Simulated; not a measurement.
# LiBr: from ε₂ to the dielectric constant ε∞

LiBr in the cubic space group Fm3̄m; a = 5.501 Å. The response was computed with PBE and spin–orbit coupling, for independent particles, on a mesh of 8 × 8 × 8 k-points, with Gaussian lines of 0.17 eV full width.

By the Kramers–Kronig relation, ε₂ at all energies fixes ε₁ at zero, which with the ions held still is ε∞.

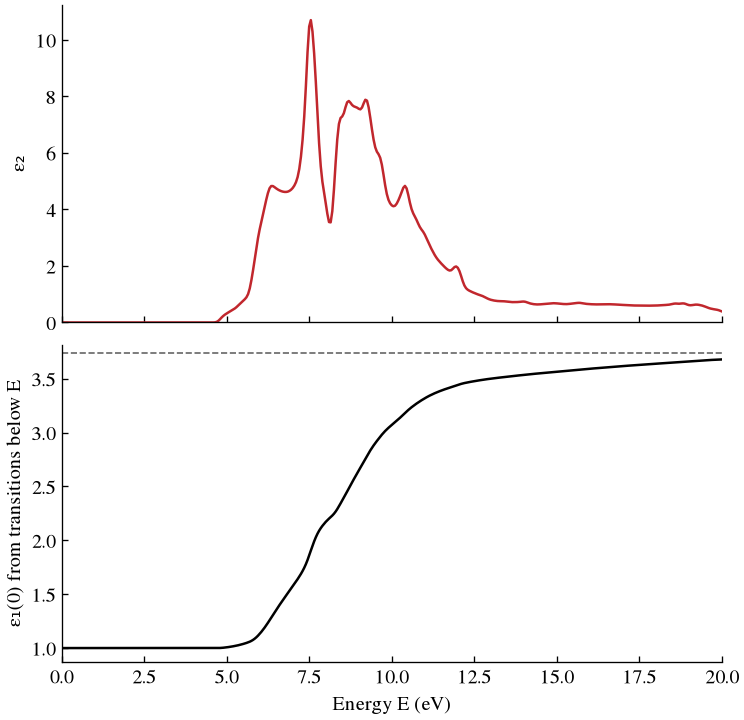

The lower curve adds up the transitions by ε₁(0) = 1 + (2/π) ∫ ε₂(E)/E dE, from zero to the energy on the axis. The dashed line marks where the run's own curve of ε₁ starts, 3.74. Half of what exceeds 1 is reached at 8.5 eV; transitions above 10 eV add 0.67. The integral ends at 3.68, so a small part comes from transitions beyond the plot. Weighted with E instead of 1/E, the same integral counts electrons: up to 20 eV it comes to 6.9 electrons for each LiBr.

Without local fields ε∞ as a rule comes out larger than with them. The attraction between electron and hole is left out; with a gap this wide it binds excitons that shape the first part of a measured spectrum. PBE as a rule gives too small a gap, and with it too large a dielectric constant.

Run time: 11 s on 4 threads of Intel Xeon Platinum 8259CL at 2.50GHz (Skylake/Cascade Lake), shared host (SCF and optical response, PBE, spin-orbit, LiBr, 2 atoms, k-mesh 7×7×7, cutoff 420 eV, dense mesh 8×8×8).
